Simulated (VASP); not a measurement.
# Electronic density of states of WSe₂

WSe₂, hexagonal, space group P6₃/mmc (No. 194), with a = 3.297 Å and c = 13.159 Å. Calculated in VASP with the r²SCAN+rVV10 functional (14 × 14 × 3 k-points). The cell was relaxed with r²SCAN+rVV10. Zero is the top of the valence band.

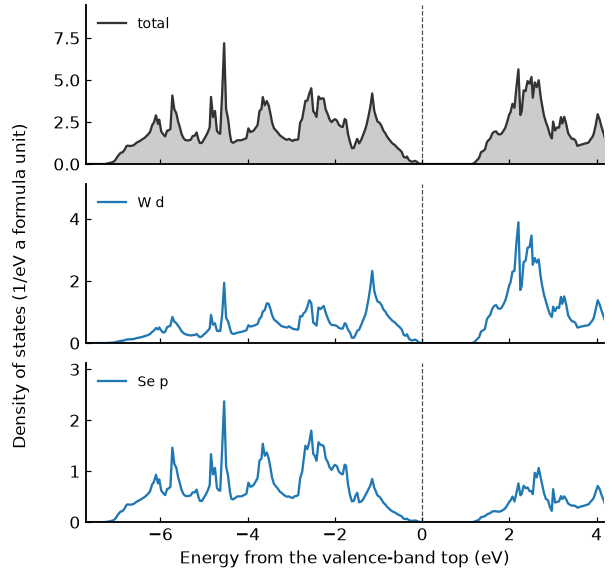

Between 0 and 1.17 eV the mesh has no states: that is the gap. A run along a band path gives 1.13 eV. The filled states reach without a break from zero down to about −7.2 eV and hold 14 electrons a formula unit; taken together they are a mix of Se p (35 %) and W d (30 %). The uppermost eV alone is mostly W d (about 55 %), then Se p (20 %). The run's other about 3.9 electrons a formula unit lie deeper. In the first eV above the gap the states are mostly W d (about 65 %), then Se p (15 %). Gaps from r²SCAN tend to be too small. Shares are parts of the total, and like the curves by orbital they count only what lies inside spheres round the atoms. The run leaves out spin–orbit coupling, which for W splits and shifts bands noticeably.

Measured cost: 2.8 min on 4 MPI ranks of Intel Xeon 6975P-C (Granite Rapids), shared host (VASP, SCF and DOS, r2SCAN+rVV10, WSe2, 6 atoms, k-mesh 14×14×3, cutoff 400 eV).
